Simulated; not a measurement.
# Mn on the Li site in LiF: how the atoms around it move

Mn on the Li site in LiF, a crystal with space group Fm3̄m: charge state +2, in a supercell of 54 atoms whose total spin moment was set to 2 μB. The atoms were relaxed with PBEsol.

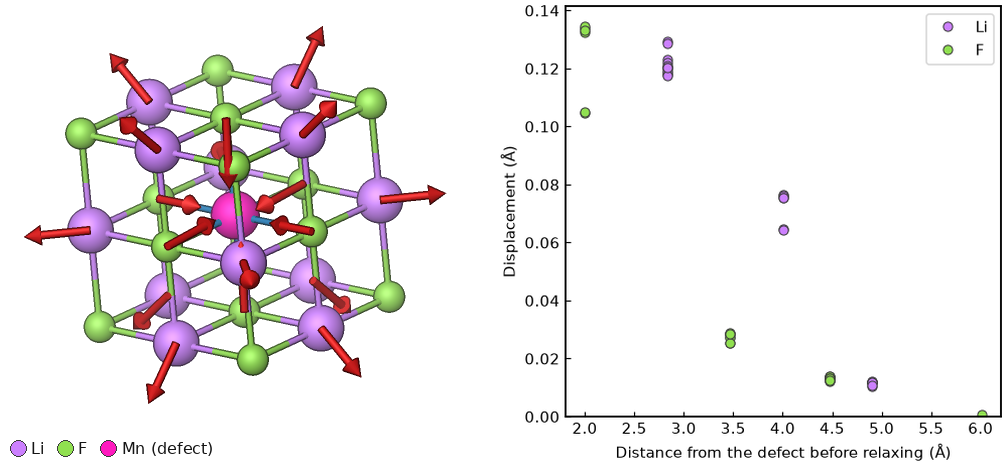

Left: the surroundings of the defect before relaxing, with arrows 11 times as long as the displacements. Right: how far each other atom moves.

The nearest neighbours of the Mn atom are six F. Their distance from it shrinks from 2.00 to 1.88 Å on average. The largest displacement of another atom is 0.13 Å; beyond 4.2 Å, half the shortest distance between a defect and its periodic image, no atom moves by more than 0.02 Å.

Measured cost: 2.8 min on 4 threads of Arm Neoverse V1, shared host (relaxation of atoms, PBEsol, spin-polarised, Li26MnF27, 54 atoms, charge +2, k-mesh 1×1×1, cutoff 420 eV).
